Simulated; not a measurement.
## Geometry relaxation of PbTe (part 1 of 2)

PbTe (32 atoms in the cell), computed with DFT PBE, scalar-relativistic, plane waves, PAW, no spin polarisation.

The structure derives from a Materials Project entry. It belongs to a series of runs on one base structure; here: the perfect supercell shaken and relaxed.

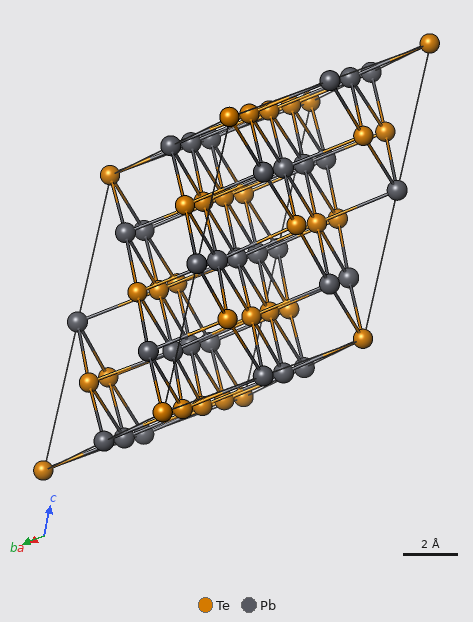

Figure 1. The structure as given in the input (ball-and-stick view of the cell of the calculation, seen at an oblique angle). An atom can appear more than once, as a periodic image.

## Input
```yaml
crystal:
  lattice:
    - [-6.5695571942, 6.5695571942, -6.5695571942]
    - [6.5695571942, 6.5695571942, 6.5695571942]
    - [6.5695571942, -6.5695571942, -6.5695571942]
  atoms:
    - { symbol: Te, position: [0.2535208347, 0.250973809, 0.5044991593] }
    - { symbol: Te, position: [0.0055729727, 0.5031656373, 0.5118049766] }
    - { symbol: Te, position: [0.5040733277, 0.2551044984, 0.2551175231] }
    - { symbol: Te, position: [0.7416382471, 0.7475603091, 0.4977919742] }
    - { symbol: Te, position: [0.2512458981, 0.493929405, 0.2486760481] }
    - { symbol: Te, position: [0.5022581049, -0.0011497022, 0.5058471431] }
    - { symbol: Te, position: [0.0089572885, 0.7607095696, 0.2582595891] }
    - { symbol: Te, position: [0.7473554949, 0.2521006687, 0.0027864671] }
    - { symbol: Te, position: [0.5067122616, 0.5027362599, -0.0016458403] }
    - { symbol: Te, position: [0.7476201929, 0.0103187897, 0.2509633928] }
    - { symbol: Te, position: [0.0010350694, 0.2520480007, 0.7507039603] }
    - { symbol: Te, position: [0.2547460884, 0.7523304361, -2.55448e-05] }
    - { symbol: Te, position: [-5.52872e-05, 0.0049054879, 0.0018183638] }
    - { symbol: Te, position: [0.7562573961, 0.4986377326, 0.7539689225] }
    - { symbol: Te, position: [0.5014328185, 0.7522050864, 0.7505914707] }
    - { symbol: Te, position: [0.246386663, -0.0046832755, 0.7489053779] }
    - { symbol: Pb, position: [0.2551231353, 0.4995400854, 0.7533760931] }
    - { symbol: Pb, position: [0.0008170303, 0.7513143304, 0.7516911898] }
    - { symbol: Pb, position: [0.4979149268, 0.5012325368, 0.4970874387] }
    - { symbol: Pb, position: [0.7456746654, -0.002931314, 0.7547192858] }
    - { symbol: Pb, position: [0.2517620068, 0.7472853556, 0.5013862227] }
    - { symbol: Pb, position: [0.5007755726, 0.2506129791, 0.7525367219] }
    - { symbol: Pb, position: [-0.0011730064, 0.0021119331, 0.503683747] }
    - { symbol: Pb, position: [0.7553764151, 0.4998443097, 0.2519506067] }
    - { symbol: Pb, position: [0.4919629643, 0.7403944771, 0.2402785111] }
    - { symbol: Pb, position: [0.7530523989, 0.2479347412, 0.4998818655] }
    - { symbol: Pb, position: [-0.0019426587, 0.5031028581, -0.0006788989] }
    - { symbol: Pb, position: [0.2563512986, 0.009135213, 0.2597903846] }
    - { symbol: Pb, position: [0.00718274, 0.2500525386, 0.2492289591] }
    - { symbol: Pb, position: [0.748929471, 0.7488257236, -0.0013078038] }
    - { symbol: Pb, position: [0.4967433026, 0.0013200825, 0.0011563498] }
    - { symbol: Pb, position: [0.2513254907, 0.2498577625, -0.00340878] }
basis:
  ecutwfc: 420
  xc_grid: 2
kpoints:
  mp_grid: { grid: [2, 2, 2], shift: [0.5, 0.5, 0.5] }
hamiltonian:
  xc: pbe
scf:
  occupations: { method: gaussian, width: 0.02 }
output:
  forces: true
  stress: false
  eigenvalues: true
relax:
  adjacent_minimum: "off"
  f_tol: 0.03
  max_steps: 25
```

Run on 8 threads of Arm Neoverse V2, 112 GiB of memory available, shared host.

Launched with:
```bash
dft run input.yaml --threads 8 --pin off --max-ram 16384MiB --backend cpu --events-out ev --progress --plain --runs-dir out
```

## The program's output
```
Engine: dft, aarch64-unknown-linux-gnu
Pseudopotentials: kind: paw
Pseudopotential: Te, paw, valence charge 16, recommended cutoff 420 eV (normal), Te.paw
Pseudopotential: Pb, paw, valence charge 14, recommended cutoff 420 eV (normal), Pb.paw
Functional definition: PBE
  parameter kappa = 0.804
  parameter beta = 0.06672455060314922
  exchange = pbe_x(kappa = kappa, mu = beta*pi^2/3)
  correlation = pbe_c(beta = beta)
Crystal: 32 atoms, lattice volume = 1134.144 Å³
Basis set: ecut = 420 eV, 22153 PW (Γ), exchange–correlation on 160×160×160 points (8 copies of the dense FFT grid, shifted against one another)
Bands: 288, of which v1, the nominal top of the filled ones, is band 240 counted from 1 (239 counted from 0)
Symmetry: 1 space group operations
Space group: P1 (ITA 1), of the structure as read, at distance tolerance 1.0e-4 Å
k-points: 4 of 8 (time reversal used)
Non-local potential: Te, projectors of the file, l = 0: 2, l = 1: 2, l = 2: 2, l = 3: 2
Non-local potential: Pb, projectors of the file, l = 0: 2, l = 1: 2, l = 2: 2, l = 3: 2
PAW form: soft (Blöchl's): semilocal exchange-correlation on the pseudo side does not see the compensation charge
PAW one-centre angular grid: Te, 590 points (default); XC on 64 Gauss nodes
PAW one-centre angular grid: Pb, 590 points (default); XC on 64 Gauss nodes
Initial density: superposition of atomic densities (neutral atoms: chi_scale 0, normalization atom), corrected by the library's trained network
Initial wavefunctions: pseudopotential atomic-orbital guess
Functional: x = pbe(κ = 0.804, μ = 0.2195149727645171), c = pbe(β = 0.06672455060314922)
SCF iter   1: F=—  HF=-302194.782905 eV  |F-HF|=—  |Δ(HF+E_count)|=         —  Δρ=6.15e-4  dr2=6.22e-3  ethr=1.77e-3  ⟨swp⟩=7.0  Hψ=4621  notcnv=0  defer=24
preconditioner: auto → Resta (q_TF=auto, 2.364 Å⁻¹)  ε∞=3.0  [insulator: Δε(μ)=1.593 eV  Ē_g=13.887 eV  σ=0.020 eV  W_gap=1.00  n_scr=248 (ndim 8)  ℏωp=19.7 eV  f_vac=0.019  D(μ)=0.00/eV (n_scr^D=0)  ε∞_Penn≈3.0]
SCF iter   2: F=—  HF=-302194.756497 eV  |F-HF|=—  |Δ(HF+E_count)|=   2.64e-2  Δρ=3.98e-4  dr2=1.60e-3  ethr=1.30e-6  ⟨swp⟩=3.0  Hψ=2697  notcnv=0  defer=138
SCF iter   3: F=—  HF=-302194.756981 eV  |F-HF|=—  |Δ(HF+E_count)|=   4.83e-4  Δρ=1.67e-4  dr2=2.73e-4  ethr=3.34e-7  ⟨swp⟩=2.0  Hψ=1627  notcnv=0  defer=138
SCF iter   4: F=—  HF=-302194.757308 eV  |F-HF|=—  |Δ(HF+E_count)|=   3.28e-4  Δρ=4.51e-5  dr2=2.75e-5  ethr=5.68e-8  ⟨swp⟩=2.0  Hψ=1307  notcnv=0  defer=138
iter 5 did not close the SCF: its close was put off for the readings that it lacked (scf_convergence_deferred on its scf_iter line)
SCF iter   5: F=-302194.757338 eV  HF=-302194.757341 eV  |F-HF|=3.26e-6  |Δ(HF+E_count)|=   3.30e-5  Δρ=1.55e-5  dr2=5.11e-6  ethr=5.72e-9  ⟨swp⟩=2.0  Hψ=1307  notcnv=0  defer=138
SCF iter   6: F=-302194.757341 eV  HF=-302194.757341 eV  |F-HF|=7.36e-7  |Δ(HF+E_count)|=   7.34e-8  Δρ=8.35e-6  dr2=1.13e-6  ethr=1.06e-9  ⟨swp⟩=11.5  Hψ=6240  notcnv=0
SCF 1 converged in 6 iterations: F = -302194.757341 eV  dr2 = 1.13e-6
  greatest PAW one-centre occupation: 0.998 electrons in one spin orbital (limit 2), on the Te atom at site 8 (counted from 0), in its partial waves of l = 2
relax step   1: F+E_penalty+E_count = -302194.75734062 eV  Δ(F+E_penalty+E_count) = +0.000e0 eV  max|allowed force component| = 2.920e-1 eV/Å  Δτ_max = 0.0000 Å  (6 SCF iters, dr2 threshold 2.25e-5 eV, accepted)
Initial density: handed on by an earlier stage of this run
Initial wavefunctions: those handed on with the density
iter 1 solved again at ethr=5.63e-5 eV; its pass at ethr=3.10e-3 eV (dr2=2.70e-1 eV) is discarded
SCF iter   1: F=—  HF=-302194.939429 eV  |F-HF|=—  |Δ(HF+E_count)|=         —  Δρ=2.27e-3  dr2=2.70e-1  ethr=5.63e-5  ⟨swp⟩=1.8  Hψ=3321  notcnv=0  defer=152
preconditioner: auto → Resta (q_TF=auto, 2.364 Å⁻¹)  ε∞=3.0  [insulator: Δε(μ)=1.659 eV  Ē_g=13.886 eV  σ=0.020 eV  W_gap=1.00  n_scr=248 (ndim 8)  ℏωp=19.7 eV  f_vac=0.019  D(μ)=0.00/eV (n_scr^D=0)  ε∞_Penn≈3.0]
SCF iter   2: F=—  HF=-302194.886404 eV  |F-HF|=—  |Δ(HF+E_count)|=   5.30e-2  Δρ=1.01e-3  dr2=2.35e-2  ethr=5.62e-5  ⟨swp⟩=3.0  Hψ=1297  notcnv=0  defer=152
SCF iter   3: F=—  HF=-302194.884362 eV  |F-HF|=—  |Δ(HF+E_count)|=   2.04e-3  Δρ=5.36e-4  dr2=4.76e-3  ethr=4.89e-6  ⟨swp⟩=2.0  Hψ=1268  notcnv=0  defer=152
SCF iter   4: F=—  HF=-302194.885059 eV  |F-HF|=—  |Δ(HF+E_count)|=   6.96e-4  Δρ=1.65e-4  dr2=4.74e-4  ethr=9.92e-7  ⟨swp⟩=2.0  Hψ=1320  notcnv=0  defer=152
SCF iter   5: F=—  HF=-302194.885179 eV  |F-HF|=—  |Δ(HF+E_count)|=   1.21e-4  Δρ=3.83e-5  dr2=2.08e-5  ethr=9.87e-8  ⟨swp⟩=2.0  Hψ=1320  notcnv=0  defer=152
SCF iter   6: F=-302194.885201 eV  HF=-302194.885201 eV  |F-HF|=6.12e-7  |Δ(HF+E_count)|=   2.22e-5  Δρ=1.31e-5  dr2=4.49e-6  ethr=1.11e-9  ⟨swp⟩=12.8  Hψ=6122  notcnv=0
SCF 2 converged in 6 iterations: F = -302194.885201 eV  dr2 = 4.49e-6
  greatest PAW one-centre occupation: 0.998 electrons in one spin orbital (limit 2), on the Te atom at site 3 (counted from 0), in its partial waves of l = 2
relax step   2: F+E_penalty+E_count = -302194.88520070 eV  Δ(F+E_penalty+E_count) = -1.279e-1 eV  max|allowed force component| = 1.044e-1 eV/Å  Δτ_max = 0.1477 Å  (6 SCF iters, dr2 threshold 5.33e-6 eV, accepted)
SCF iter   1: F=—  HF=-302194.913325 eV  |F-HF|=—  |Δ(HF+E_count)|=         —  Δρ=9.82e-4  dr2=3.14e-2  ethr=9.15e-5  ⟨swp⟩=5.0  Hψ=2317  notcnv=0  defer=152
preconditioner: auto → Resta (q_TF=auto, 2.364 Å⁻¹)  ε∞=3.0  [insulator: Δε(μ)=1.680 eV  Ē_g=13.887 eV  σ=0.020 eV  W_gap=1.00  n_scr=248 (ndim 8)  ℏωp=19.7 eV  f_vac=0.019  D(μ)=0.00/eV (n_scr^D=0)  ε∞_Penn≈3.0]
SCF iter   2: F=—  HF=-302194.907563 eV  |F-HF|=—  |Δ(HF+E_count)|=   5.76e-3  Δρ=4.21e-4  dr2=2.64e-3  ethr=6.55e-6  ⟨swp⟩=2.2  Hψ=1942  notcnv=0  defer=152
SCF iter   3: F=—  HF=-302194.907633 eV  |F-HF|=—  |Δ(HF+E_count)|=   6.91e-5  Δρ=2.09e-4  dr2=5.62e-4  ethr=5.50e-7  ⟨swp⟩=2.0  Hψ=1638  notcnv=0  defer=152
SCF iter   4: F=—  HF=-302194.907808 eV  |F-HF|=—  |Δ(HF+E_count)|=   1.75e-4  Δρ=6.64e-5  dr2=6.58e-5  ethr=1.17e-7  ⟨swp⟩=2.0  Hψ=1236  notcnv=0  defer=152
SCF iter   5: F=—  HF=-302194.908277 eV  |F-HF|=—  |Δ(HF+E_count)|=   4.69e-4  Δρ=1.15e-5  dr2=1.90e-6  ethr=1.37e-8  ⟨swp⟩=2.0  Hψ=1320  notcnv=0  defer=152
SCF iter   6: F=—  HF=-302194.908279 eV  |F-HF|=—  |Δ(HF+E_count)|=   2.11e-6  Δρ=4.72e-6  dr2=3.24e-7  ethr=3.96e-10  ⟨swp⟩=2.0  Hψ=1960  notcnv=0  defer=152
SCF iter   7: F=-302194.908279 eV  HF=-302194.908279 eV  |F-HF|=3.61e-9  |Δ(HF+E_count)|=   2.91e-7  Δρ=1.24e-6  dr2=4.16e-8  ethr=2.08e-11  ⟨swp⟩=12.2  Hψ=5252  notcnv=0
SCF 3 converged in 7 iterations: F = -302194.908279 eV  dr2 = 4.16e-8
  greatest PAW one-centre occupation: 0.998 electrons in one spin orbital (limit 2), on the Te atom at site 6 (counted from 0), in its partial waves of l = 2
relax step   3: F+E_penalty+E_count = -302194.90827898 eV  Δ(F+E_penalty+E_count) = -2.308e-2 eV  max|allowed force component| = 6.783e-3 eV/Å  Δτ_max = 0.0690 Å  (7 SCF iters, accepted)
```

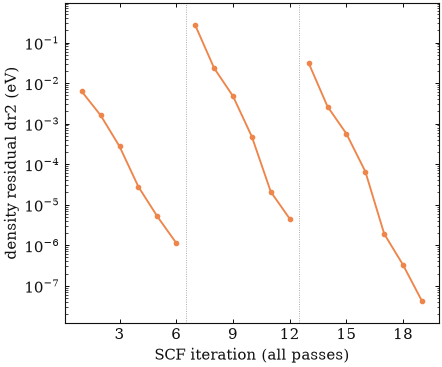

Figure 2. Convergence of the self-consistent field: density residual dr2 against the SCF iteration. The dotted lines part the SCF passes of the relaxation: geometry steps, rejected trials and re-solves on a re-selected basis. The passes take 6, 6 and 7 iterations.

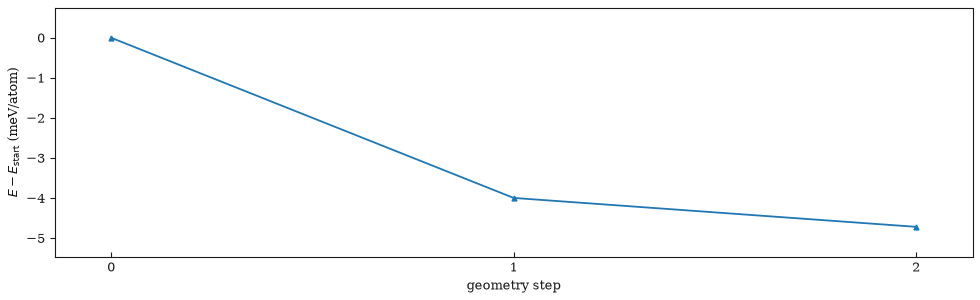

Figure 3. Progress of the relaxation, step by step (the first geometry is step 0 here and step 1 in the log).

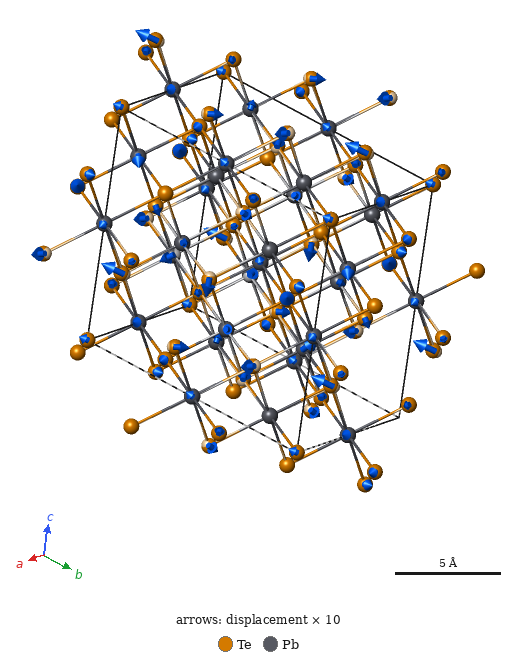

Figure 4. Start (faint) and end (solid) with the displacements as blue arrows, magnified 10 times (ball-and-stick view of the cell of the calculation, with bonded neighbours outside it, seen slightly off an axis). The largest move is that of Te10, 0.13 Å. By element the largest moves are Te 0.13 Å, Pb 0.12 Å. The lattice vectors keep their values. Among the contacts that change: Te10–Pb26 3.163 → 3.276 Å, Te14–Pb19 3.402 → 3.292 Å, Te14–Pb27 3.171 → 3.277 Å, Te2–Pb29 3.400 → 3.295 Å. Among the angles that change: Pb25–Te10–Pb29 174.2° → 179.7°, Te6–Pb25–Te9 175.9° → 179.9°, Te4–Pb25–Te6 86.3° → 89.8°. The space group stays P1 (No. 1). The energy falls by 4.7 meV per atom in 2 geometry steps. Largest force component: 0.29 eV/Å at the start, 0.0068 eV/Å at the end. (Atoms are counted from 1 in the order of the input.)

```
SCF converged after 7 iterations
Free energy (F): -302194.908279 eV
Harris-Foulkes:  -302194.908279 eV  (|F-HF|=3.61e-9)
Internal energy: -302194.908279 eV  (E = F + TS)
E sigma→0 (E₀):  -302194.908279 eV
Fermi energy:    8.399588 eV
--- Per-component energies (eV) ---
  E_band       = -5362.163658
  E_kinetic    = 7471.888983
  E_local      = -39347.610984  (includes V_loc(G=0)·N_el)
  E_nonlocal   = 635.817333
  E_hartree    = 20526.283306
  E_xc         = -5519.009436
  E_vxc        = -3780.108605  (∫ρ·V_xc dr)
  E_paw        = -241062.996545  (= ΣΔE_a)
  E_vpaw       = -11394.715163  (= ΣTr[D̂ρ^β])
  E_aug_tail   = -0.002559  (compensation charges beyond the density's cutoff)
  E_ewald      = -44899.278375
  E_smearing   = -0.000000  (= −TS)
  E_closure    = -0.000000  (closes the sum)
  Σ components = -302194.908279   (vs F -302194.908279, Δ=0.00e0)
--- Forces (eV/Å), atoms counted from 1 ---
  atom   1  Te    -0.00028210    -0.00014657    -0.00070499
  atom   2  Te    -0.00077302    -0.00058658    -0.00047963
  atom   3  Te    -0.00138690     0.00030149    -0.00013719
  atom   4  Te    -0.00178541    -0.00157861     0.00144190
  atom   5  Te    -0.00078161    -0.00128787     0.00064340
  atom   6  Te     0.00005566    -0.00032547     0.00017938
  atom   7  Te    -0.00070342     0.00108002    -0.00032370
  atom   8  Te    -0.00202795    -0.00133282     0.00010613
  atom   9  Te    -0.00108070    -0.00016416     0.00134837
  atom  10  Te     0.00073317    -0.00052270    -0.00010393
  atom  11  Te    -0.00154788    -0.00115409     0.00118254
  atom  12  Te    -0.00098136     0.00029993     0.00098846
  atom  13  Te    -0.00011640    -0.00041534     0.00159490
  atom  14  Te    -0.00196155    -0.00023576     0.00058168
  atom  15  Te    -0.00161107    -0.00070545     0.00068916
  atom  16  Te    -0.00046648    -0.00080648    -0.00174549
  atom  17  Pb    -0.00039019     0.00141784    -0.00197522
  atom  18  Pb     0.00280577    -0.00022034     0.00023169
  atom  19  Pb     0.00171133    -0.00416279    -0.00456958
  atom  20  Pb     0.00122176     0.00266415    -0.00045293
  atom  21  Pb    -0.00156193    -0.00156022    -0.00103691
  atom  22  Pb     0.00011018    -0.00111909     0.00032464
  atom  23  Pb     0.00039851     0.00088036     0.00186117
  atom  24  Pb     0.00272808     0.00062960     0.00152105
  atom  25  Pb     0.00006596     0.00156427    -0.00055595
  atom  26  Pb     0.00454096    -0.00183128     0.00101117
  atom  27  Pb    -0.00010037     0.00072062    -0.00678273
  atom  28  Pb    -0.00301446     0.00109893     0.00241119
  atom  29  Pb     0.00509420     0.00037641     0.00031563
  atom  30  Pb     0.00249444     0.00229206     0.00032290
  atom  31  Pb    -0.00127858     0.00233194     0.00335318
  atom  32  Pb    -0.00011829     0.00249369    -0.00123661
  max |Σ_I F_I| component: 9.62e-6 eV/Å
--- Band table (eV) ---
  k-point 0: bands = ["-28.0568", "-28.0568", "-28.0567", "-28.0567", "-28.0566", "-28.0566", "-28.0566", "-28.0566", "-28.0565", "-28.0565", ... 78 levels left out ..., "-8.7571", "-8.7571", "-8.7571", "-8.7570", "-8.7341", "-8.7341", "-8.7340", "-8.7340", "-8.7340", "-8.7340", "-8.7339", "-8.7339", "-8.7293", "-8.7293", "-8.7292", "-8.7292", "-8.7292", "-8.7292", "-8.7291", "-8.7291", "-8.7291", "-8.7291", "-8.7290", "-8.7290", "-8.7229", "-8.7229", "-8.7228", "-8.7228", "-8.7228",
      "-8.7228", "-8.7227", "-8.7227", "-8.7227", "-8.7227", "-8.7226", "-8.7226", "-8.7217", "-8.7216", "-8.7216", "-8.7216", "-8.7161", "-8.7161", "-8.7160", "-8.7160", "-8.7160", "-8.7160", "-8.7160", "-8.7159", "-8.7095", "-8.7095", "-8.7095", "-8.7094", "-8.7094", "-8.7094", "-8.7094", "-8.7094", "-8.7093", "-8.7093", "-8.7093", "-8.7093", "-8.7061", "-8.7061", "-8.7060", "-8.7060", "-8.7060", "-8.7060", "-8.7060", "-8.7059", "-8.7059",
      "-8.7059", "-8.7059", "-8.7059", "-3.2157", "-3.2155", "-3.2152", "-3.2150", "-2.3138", "-2.3132", "-2.3131", "-2.3126", "-2.3123", "-2.3120", "-2.3118", "-2.3116", "-2.3113", "-2.3111", "-2.3108", "-2.3106", "0.1117", "0.1119", "0.1120", "0.1124", "0.1125", "0.1128", "0.1129", "0.1131", "0.1133", "0.1135", "0.1138", "0.1143", "0.9938", "0.9939", "0.9940", "0.9943", "5.0290", "5.0295", "5.0298", "5.0303", "5.0311",
      "5.0313", "5.0315", "5.0317", "5.0325", "5.0330", "5.0332", "5.0338", "6.0358", "6.0360", "6.0366", "6.0367", "6.0369", "6.0370", "6.0372", "6.0373", "6.0376", "6.0377", "6.0380", "6.0383", "6.2232", "6.2240", "6.2248", "6.2251", "6.2256", "6.2262", "6.2266", "6.2269", "6.2272", "6.2276", "6.2282", "6.2285", "6.9143", "6.9145", "6.9148", "6.9149", "6.9150", "6.9153", "6.9155", "6.9157", "7.3351",
      "7.3352", "7.3352", "7.3352", "10.0759", "10.0760", "10.0760", "10.0761", "10.4304", "10.4306", "10.4309", "10.4312", "10.4315", "10.4316", "10.4321", "10.4322", "11.0782", "11.0791", "11.0794", "11.0797", "11.0815", "11.0816", "11.0819", "11.0821", "11.0838", "11.0843", "11.0846", "11.0855", "11.3270", "11.3273", "11.3276", "11.3278", "11.3279", "11.3282", "11.3286", "11.3287", "11.3289", "11.3293", "11.3295", "11.3296", "12.3149",
      "12.3152", "12.3156", "12.3162", "12.3165", "12.3168", "12.3172", "12.3174", "12.3178", "12.3183", "12.3189", "12.3193"]
```

Time and hardware: the PBE relaxation behind this (32 atoms in its input) took 1.8 min (wall time) on 8 threads of Arm Neoverse V2. The machine was shared, and the program was a development build.
